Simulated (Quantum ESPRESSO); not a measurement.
# Magnetism of Fe₃Si against volume

Fe₃Si, cubic, space group Fm3̄m (No. 225), with a = 5.653 Å. Two magnetic states were followed over a range of volumes, computed with PBE in Quantum ESPRESSO (a plane-wave cutoff of 544 eV and 10 × 10 × 10 k-points); the cell was scaled and nothing relaxed.

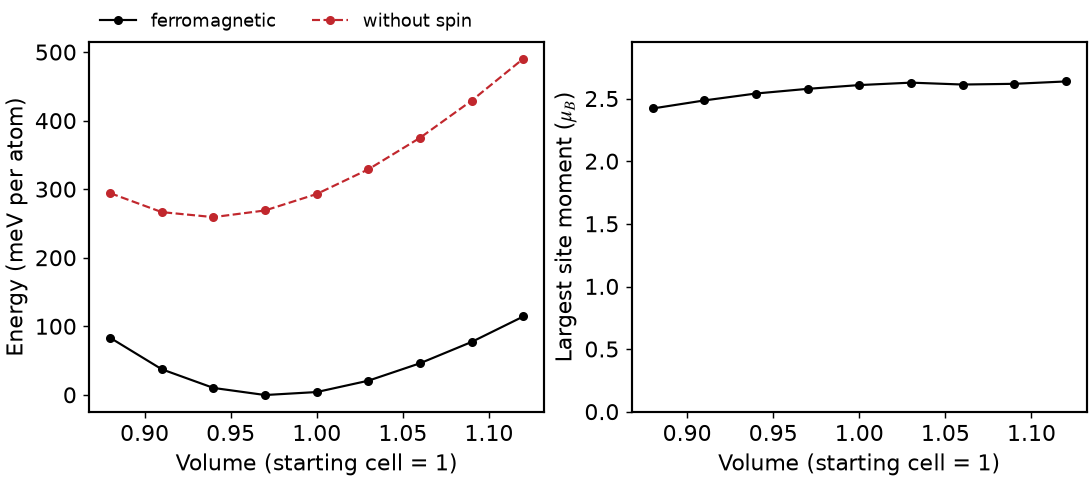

Of the states tried, the ferromagnetic one is lowest at every volume. In the ferromagnetic state the largest moment grows from 2.42 to 2.64 μB as the cell expands from 0.88 to 1.12. The magnetic state wants more room: its energy is lowest near 0.98, that without spin near 0.94. This is the magnetovolume effect. The measured Curie temperature is about 840 K (PMC10114074).

Wall times in the study that this comes from, which may hold more runs than are used here (Quantum ESPRESSO's pw.x, SCF, Fe3Si, 4 atoms, k-mesh 10×10×10, cutoff 544.2 eV), all on 4 MPI ranks of Arm Neoverse V1, shared host:

| level | runs | wall time |
| --- | --- | --- |
| PBE, spin-polarised | 9 | 29 to 45 s each |
| PBE | 9 | 16 to 23 s each |

[This study's Quantum ESPRESSO runs used version 7.5.]
